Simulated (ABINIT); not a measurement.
## Hubbard response calculation, with input and output: MnH2O2 (part 1 of 3)

MnH2O2 (5 atoms in the cell), computed with Kohn-Sham DFT of a periodic cell, LDA, DFT+U, JTH PAW LDA v2.0, spin-polarised (ABINIT 10.8.3).

The structure derives from an entry of the Crystallography Open Database.

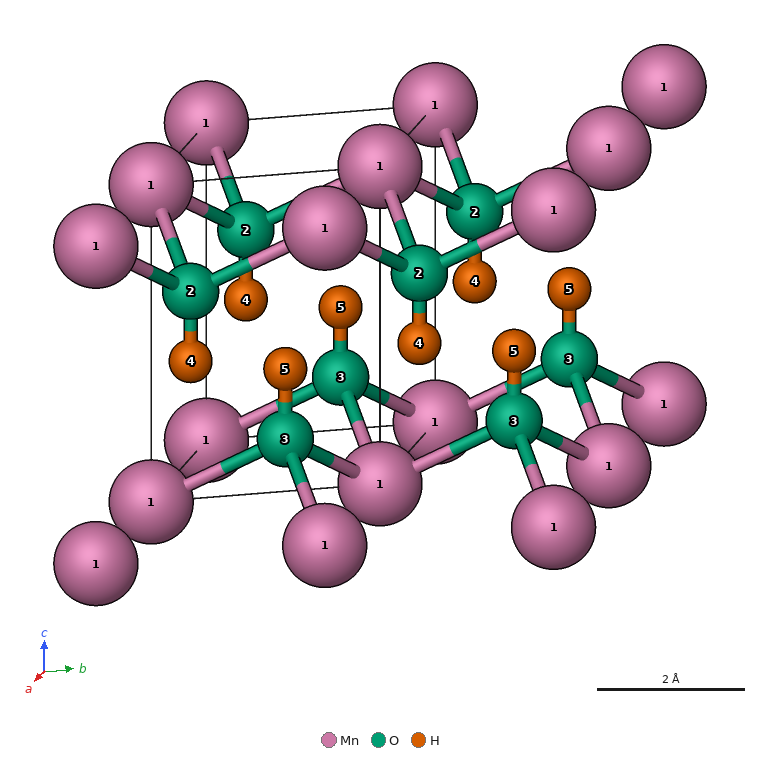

Fig. 1: The structure as given in the input (ball-and-stick view of the cell of the calculation, repeated 2 × 2 × 1, seen slightly off an axis; atoms are numbered from 1 in the order of the input). An atom can appear more than once, as a periodic image. Near neighbours in the periodic cell (some may lie outside the picture): Mn has 6 O at 2.13 Å; O has 1 H at 0.99 Å and 3 Mn at 2.13 Å; H has 1 O at 0.99 Å.

### The input
```
# Datasets
ndtset 2

# Pseudopotentials
pp_dirpath "./"
pseudos "Mn.LDA_PW-JTH.xml, O.LDA_PW-JTH.xml, H.LDA_PW-JTH.xml"

# Structure
acell 3*1.0 Angstrom
rprim
     3.2500000000     0.0000000000     0.0000000000
    -1.6250000000     2.8145825623     0.0000000000
     0.0000000000     0.0000000000     4.4800000000
ntypat 3
znucl 25 8 1
natom 5
typat 1 2 2 3 3
xred
            0.0            0.0            0.0
            2/3            1/3   0.7740000000
            1/3            2/3   0.2260000000
            2/3            1/3   0.5540000000
            1/3            2/3   0.4460000000

# Plane-wave basis
ecut 598.650497 eV
pawecutdg 44.0
pawovlp -1

# k points
kptopt 2
ngkpt 4 4 3
nshiftk 1
shiftk 0.0 0.0 0.0

# Exchange and correlation
ixc 7

# Bands and occupations
nband 20
occopt 3
tsmear 0.00183747

# Spin
nsppol 2
spinat
     0.0000000000     0.0000000000     4.0000000000
     0.0000000000     0.0000000000     0.0000000000
     0.0000000000     0.0000000000     0.0000000000
     0.0000000000     0.0000000000     0.0000000000
     0.0000000000     0.0000000000     0.0000000000
nsym 1

# DFT+U
usepawu 1
lpawu 2 -1 -1
upawu 4.0 0.0 0.0 eV
jpawu 0.0 0.0 0.0 eV
dmatpuopt 3

# SCF cycle
nstep 120
tolvrs 1.0e-9

# Output
prteig 0
prtebands 0
prtden 0
prtwf 0

# Linear response
irdwfk 1
macro_uj 1
pawujat 1
pawujv1 -0.1 eV
pawujv2 0.1 eV
```

### File gs.abi
```
# Pseudopotentials
pp_dirpath "./"
pseudos "Mn.LDA_PW-JTH.xml, O.LDA_PW-JTH.xml, H.LDA_PW-JTH.xml"

# Structure
acell 3*1.0 Angstrom
rprim
     3.2500000000     0.0000000000     0.0000000000
    -1.6250000000     2.8145825623     0.0000000000
     0.0000000000     0.0000000000     4.4800000000
ntypat 3
znucl 25 8 1
natom 5
typat 1 2 2 3 3
xred
            0.0            0.0            0.0
            2/3            1/3   0.7740000000
            1/3            2/3   0.2260000000
            2/3            1/3   0.5540000000
            1/3            2/3   0.4460000000

# Plane-wave basis
ecut 598.650497 eV
pawecutdg 44.0
pawovlp -1

# k points
kptopt 2
ngkpt 4 4 3
nshiftk 1
shiftk 0.0 0.0 0.0

# Exchange and correlation
ixc 7

# Bands and occupations
nband 20
occopt 3
tsmear 0.00183747

# Spin
nsppol 2
spinat
     0.0000000000     0.0000000000     4.0000000000
     0.0000000000     0.0000000000     0.0000000000
     0.0000000000     0.0000000000     0.0000000000
     0.0000000000     0.0000000000     0.0000000000
     0.0000000000     0.0000000000     0.0000000000
nsym 1

# DFT+U
usepawu 1
lpawu 2 -1 -1
upawu 4.0 0.0 0.0 eV
jpawu 0.0 0.0 0.0 eV
dmatpuopt 3

# SCF cycle
nstep 120
tolvrs 1.0e-9

# Output
prteig 0
prtebands 0
prtden 0
```

Hardware: 1 thread of Arm Neoverse V1, 24 GiB of memory available, shared host.

Launch command:
```bash
abinit gs.abi > log 2>&1
ln -s gso_WFK runi_DS1_WFK
ln -s gso_WFK runi_DS2_WFK
abinit run.abi > log 2>&1
lruj runo_DS1_LRUJ.nc runo_DS2_LRUJ.nc > lruj.log 2>&1
```

### What the program printed
```
.Version 10.8.3 of ABINIT
 DATASET    1 : space group P1 (#  1); Bravais aP (primitive triclinic)
================================================================================
 Values of the parameters that define the memory need for DATASET  1.
     intxc =       0    ionmov =       0      iscf =      17    lmnmax =      18
     lnmax =       6     mgfft =      36  mpssoang =       3    mqgrid =    3001
     natom =       5  nloc_mem =       2    nspden =       2   nspinor =       1
    nsppol =       2      nsym =       1    n1xccc =       1    ntypat =       3
    occopt =       3   xclevel =       1
       mpw =        1380          nfft =       26244          nkpt =          26
 PAW method is used; the additional fine FFT grid is defined by:
   mgfftf=        54    nfftf =     86400
================================================================================
================================================================================

 DATASET    2 : space group P1 (#  1); Bravais aP (primitive triclinic)
================================================================================
 Values of the parameters that define the memory need for DATASET  2.
     intxc =       0    ionmov =       0      iscf =      17    lmnmax =      18
     lnmax =       6     mgfft =      36  mpssoang =       3    mqgrid =    3001
     natom =       5  nloc_mem =       2    nspden =       2   nspinor =       1
    nsppol =       2      nsym =       1    n1xccc =       1    ntypat =       3
    occopt =       3   xclevel =       1
       mpw =        1380          nfft =       26244          nkpt =          26
 PAW method is used; the additional fine FFT grid is defined by:
   mgfftf=        54    nfftf =     86400
================================================================================
================================================================================

--------------------------------------------------------------------------------
------------- Echo of variables that govern the present computation ------------
--------------------------------------------------------------------------------
 -outvars: echo values of preprocessed input variables --------
            acell      1.8897261259E+00  1.8897261259E+00  1.8897261259E+00 Bohr
              amu      5.49380500E+01  1.59994000E+01  1.00794000E+00
         atvshift1      -0.00367   -0.00367   -0.00367   -0.00367   -0.00367
                        -0.00367   -0.00367   -0.00367   -0.00367   -0.00367
                         0.00000    0.00000    0.00000    0.00000    0.00000
                         0.00000    0.00000    0.00000    0.00000    0.00000
                         0.00000    0.00000    0.00000    0.00000    0.00000
                         0.00000    0.00000    0.00000    0.00000    0.00000
                         0.00000    0.00000    0.00000    0.00000    0.00000
                         0.00000    0.00000    0.00000    0.00000    0.00000
                         0.00000    0.00000    0.00000    0.00000    0.00000
                         0.00000    0.00000    0.00000    0.00000    0.00000
         atvshift2       0.00367    0.00367    0.00367    0.00367    0.00367
                         0.00367    0.00367    0.00367    0.00367    0.00367
                         0.00000    0.00000    0.00000    0.00000    0.00000
                         0.00000    0.00000    0.00000    0.00000    0.00000
                         0.00000    0.00000    0.00000    0.00000    0.00000
                         0.00000    0.00000    0.00000    0.00000    0.00000
                         0.00000    0.00000    0.00000    0.00000    0.00000
                         0.00000    0.00000    0.00000    0.00000    0.00000
                         0.00000    0.00000    0.00000    0.00000    0.00000
                         0.00000    0.00000    0.00000    0.00000    0.00000
           diemix      4.50000000E-01
        dmatpuopt           3
             ecut      2.20000000E+01 Hartree
           irdwfk           1
              ixc           7
           jdtset        1    2
           kptopt           2
         kptrlatt        4    0    0      0    4    0      0    0    3
          kptrlen      2.45664396E+01
            lpawu           2      -1      -1
         macro_uj        1
            natom           5
            nband          20
        natvshift        5
           ndtset           2
            ngfft          27      27      36
          ngfftdg          40      40      54
             nkpt          26
           nspden           2
           nsppol           2
            nstep         120
             nsym           1
           ntypat           3
           occopt           3
        pawecutdg      4.40000000E+01 Hartree
          pawovlp     -1.0000000000E+00
           pawujv1    -3.6749322176E-03 Hartree
           pawujv2     3.6749322176E-03 Hartree
           prtden           0
        prtebands           0
           prteig           0
            prtwf           0
            rprim      3.2500000000E+00  0.0000000000E+00  0.0000000000E+00
                      -1.6250000000E+00  2.8145825623E+00  0.0000000000E+00
                       0.0000000000E+00  0.0000000000E+00  4.4800000000E+00
          spgroup           1
           spinat      0.0000000000E+00  0.0000000000E+00  4.0000000000E+00
                       0.0000000000E+00  0.0000000000E+00  0.0000000000E+00
                       0.0000000000E+00  0.0000000000E+00  0.0000000000E+00
                       0.0000000000E+00  0.0000000000E+00  0.0000000000E+00
                       0.0000000000E+00  0.0000000000E+00  0.0000000000E+00
           tolvrs      1.00000000E-09
           tsmear      1.83747000E-03 Hartree
            typat      1  2  2  3  3
            upawu      1.46997289E-01  0.00000000E+00  0.00000000E+00 Hartree
          usepawu           1
           useylm           1
           xangst      0.0000000000E+00  0.0000000000E+00  0.0000000000E+00
                       1.6250000000E+00  9.3819418743E-01  3.4675200000E+00
                       7.2787530399E-17  1.8763883749E+00  1.0124800000E+00
                       1.6250000000E+00  9.3819418743E-01  2.4819200000E+00
                       7.2787530399E-17  1.8763883749E+00  1.9980800000E+00
            xcart      0.0000000000E+00  0.0000000000E+00  0.0000000000E+00
                       3.0708049546E+00  1.7729300672E+00  6.5526631361E+00
                       1.3754849784E-16  3.5458601343E+00  1.9133099080E+00
                       3.0708049546E+00  1.7729300672E+00  4.6901490664E+00
                       1.3754849784E-16  3.5458601343E+00  3.7758239777E+00
             xred      0.0000000000E+00  0.0000000000E+00  0.0000000000E+00
                       6.6666666667E-01  3.3333333333E-01  7.7400000000E-01
                       3.3333333333E-01  6.6666666667E-01  2.2600000000E-01
                       6.6666666667E-01  3.3333333333E-01  5.5400000000E-01
                       3.3333333333E-01  6.6666666667E-01  4.4600000000E-01
            znucl       25.00000    8.00000    1.00000

================================================================================

 chkinp: Checking input parameters for consistency, jdtset=   1.

 chkinp: Checking input parameters for consistency, jdtset=   2.

================================================================================
== DATASET  1 ==================================================================

--- !DatasetInfo
iteration_state: {dtset: 1, }
dimensions: {natom: 5, nkpt: 26, mband: 20, nsppol: 2, nspinor: 1, nspden: 2, mpw: 1380, }
cutoff_energies: {ecut:  22.0, pawecutdg:  44.0, }
electrons: {nelect:   2.90000000E+01, charge:   0.00000000E+00, occopt:   3.00000000E+00, tsmear:   1.83747000E-03, }
meta: {optdriver: 0, ionmov: 0, optcell: 0, iscf: 17, paral_kgb: 0, }
...

 Exchange-correlation functional for the present dataset will be:
  LDA: Perdew-Wang 92 LSD fit to Ceperley-Alder data - ixc=7
  J.P.Perdew and Y.Wang, PRB 45, 13244 (1992)

 Real(R)+Recip(G) space primitive vectors, cartesian coordinates (Bohr,Bohr^-1):
 R(1)=  6.1416099  0.0000000  0.0000000  G(1)=  0.1628238  0.0940063  0.0000000
 R(2)= -3.0708050  5.3187902  0.0000000  G(2)=  0.0000000  0.1880127  0.0000000
 R(3)=  0.0000000  0.0000000  8.4659730  G(3)=  0.0000000  0.0000000  0.1181199
 Unit cell volume ucvol=  2.7654892E+02 bohr^3
 Angles (23,13,12)=  9.00000000E+01  9.00000000E+01  1.20000000E+02 degrees

 Coarse grid specifications (used for wave-functions):

 getcut: wavevector=  0.0000  0.0000  0.0000  ngfft=  27  27  36
         ecut(hartree)=     22.000   => boxcut(ratio)=   2.00698

 Fine grid specifications (used for densities):

 getcut: wavevector=  0.0000  0.0000  0.0000  ngfft=  40  40  54
         ecut(hartree)=     44.000   => boxcut(ratio)=   2.13612

--- Pseudopotential description ------------------------------------------------
- pspini: atom type   1  psp file is ./Mn.LDA_PW-JTH.xml
 Pseudopotential format is: paw10
 basis_size (lnmax)=  6 (lmn_size= 18), orbitals=   0   0   1   1   2   2
 Spheres core radius: rc_sph= 2.11191681
 Shapefunction is SIN type: shapef(r)=[sin(pi*r/rshp)/(pi*r/rshp)]**2
 Radius for shape functions =  1.80270168
 Compensation charge density is not taken into account in XC energy/potential

- pspini: atom type   2  psp file is ./O.LDA_PW-JTH.xml
 Pseudopotential format is: paw10
 basis_size (lnmax)=  4 (lmn_size=  8), orbitals=   0   0   1   1
 Spheres core radius: rc_sph= 1.41465230
 Shapefunction is SIN type: shapef(r)=[sin(pi*r/rshp)/(pi*r/rshp)]**2
 Radius for shape functions =  1.20231231
 Compensation charge density is not taken into account in XC energy/potential

- pspini: atom type   3  psp file is ./H.LDA_PW-JTH.xml
 Pseudopotential format is: paw10
 basis_size (lnmax)=  3 (lmn_size=  5), orbitals=   0   0   1
 Spheres core radius: rc_sph= 0.99495033
 Shapefunction is SIN type: shapef(r)=[sin(pi*r/rshp)/(pi*r/rshp)]**2
 Radius for shape functions =  0.79672474
 Compensation charge density is not taken into account in XC energy/potential

   1.12910120E+03                                ecore*ucvol(ha*bohr**3)
--------------------------------------------------------------------------------

-inwffil : will read wavefunctions from disk file runi_DS1_WFK

 ******************************************
 DFT+U Method used: FLL
 ******************************************

================================================================================

--- !BeginCycle
iteration_state: {dtset: 1, }
solver: {iscf: 17, nstep: 120, nline: 4, wfoptalg: 10, }
tolerances: {tolvrs: 1.00E-09, }
...
```

Timing: the ABINIT run behind this (5 atoms in its input) needed 2.4 min of wall time on one thread of Arm Neoverse V1. The machine was shared with other jobs, which can slow a run.
